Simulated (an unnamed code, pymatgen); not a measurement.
# Lattice constants of V: measured and computed

V, cubic, space group Im3̄m (No. 229); a = 3.026 Å, as measured (doi:10.1021/ic9005423). The cell and the atoms were relaxed at zero pressure with eight functionals in the unnamed code.

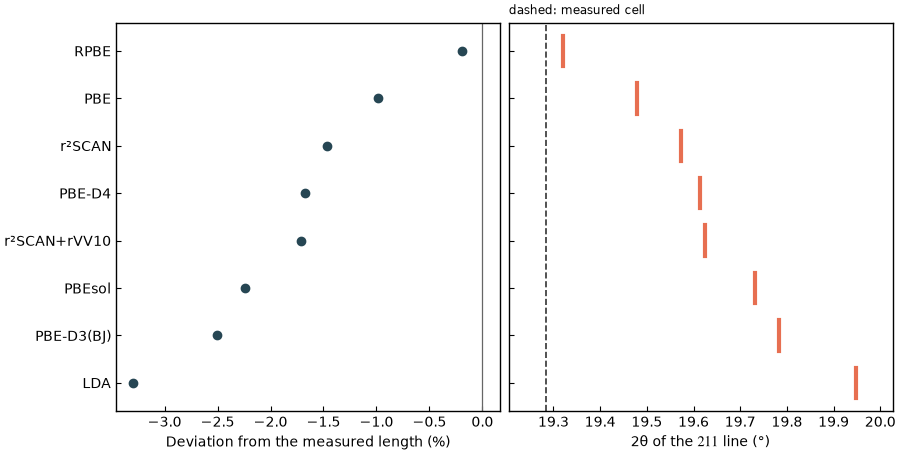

The volume deviates by −9.6 % with LDA, the smallest cell, to −0.6 % with RPBE, the largest. LDA, PBEsol and PBE follow in their usual order: LDA binds most strongly, PBE least. The dispersion correction in PBE-D3(BJ) makes the cell's volume 4.5 % smaller than with PBE alone. In a powder pattern that matters: with X-rays of 0.4138 Å the (211) line stands at 19.28° for the measured cell and between 19.32° and 19.95° for the computed ones, a smaller cell giving the larger angle. The computed cells leave out thermal expansion and zero-point motion, which usually make a real cell slightly larger; it was measured at 300 K.

```
  functional  a (Å)  volume (%)
    measured  3.026            
         LDA  2.926        −9.6
  PBE-D3(BJ)  2.950        −7.3
      PBEsol  2.958        −6.6
r²SCAN+rVV10  2.974        −5.1
      PBE-D4  2.975        −4.9
      r²SCAN  2.981        −4.3
         PBE  2.996        −2.9
        RPBE  3.020        −0.6
```

Wall times of the underlying runs (V), all on 4 threads of Arm Neoverse V2, shared host:

| program | run | level | atoms | k-mesh | cutoff | wall time |
| --- | --- | --- | --- | --- | --- | --- |
| pymatgen | X-ray powder pattern | – | – | – | – | 1.7 s |
| unnamed code | cell relaxation | PBE, spin-polarised | 1 | 15×15×15 | 420 eV | 4.1 s |
| unnamed code | cell relaxation | LDA, spin-polarised | 1 | 15×15×15 | 420 eV | 4.8 s |
| unnamed code | cell relaxation | PBEsol, spin-polarised | 1 | 15×15×15 | 420 eV | 3.8 s |
| unnamed code | cell relaxation | PBE-D3(BJ), spin-polarised | 1 | 15×15×15 | 420 eV | 3.8 s |
| unnamed code | cell relaxation | PBE-D4, spin-polarised | 1 | 15×15×15 | 420 eV | 4.2 s |
| unnamed code | cell relaxation | RPBE, spin-polarised | 1 | 15×15×15 | 420 eV | 3 s |
| unnamed code | cell relaxation | r2SCAN, spin-polarised | 1 | 15×15×15 | 500 eV | 9.8 s |
| unnamed code | cell relaxation | r2SCAN+rVV10, spin-polarised | 1 | 15×15×15 | 500 eV | 12 s |
